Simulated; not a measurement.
# Relaxation around Be on the Si site in SiO₂

Be on the Si site in SiO₂, a crystal with space group P3₁21: charge state +1, in a supercell of 72 atoms whose total spin moment was set to 3 μB. The atoms were relaxed with r²SCAN.

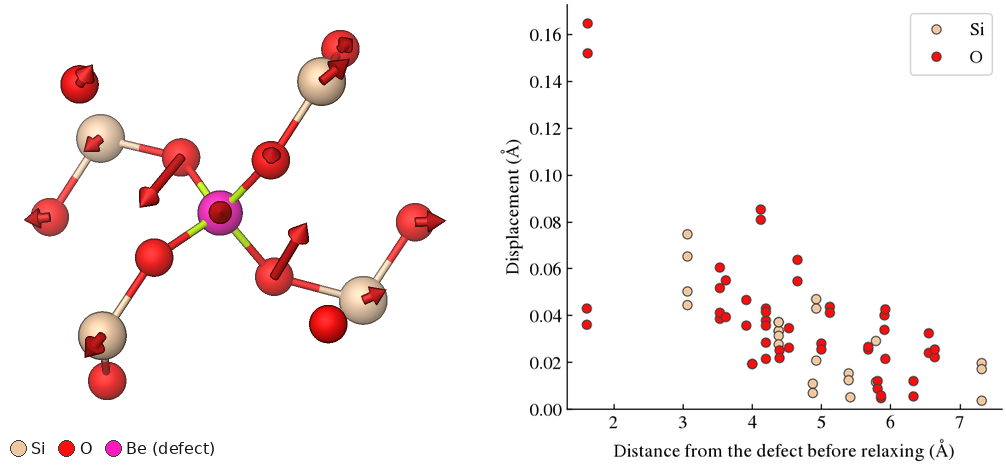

Left: the surroundings of the defect before relaxing, with arrows 9 times as long as the displacements. Right: how far each other atom moves.

The nearest neighbours of the Be atom are four O. Their distance from it shrinks from 1.61 to 1.59 Å on average. Most of their motion is sideways. The largest displacement of another atom is 0.16 Å; beyond 4.9 Å, half the shortest distance between a defect and its periodic image, no atom moves by more than 0.05 Å.

Measured cost: 9.2 min on 4 threads of Arm Neoverse V1, shared host (relaxation of atoms, r2SCAN, spin-polarised, BeSi23O48, 72 atoms, charge +1, k-mesh 1×1×1, cutoff 500 eV).
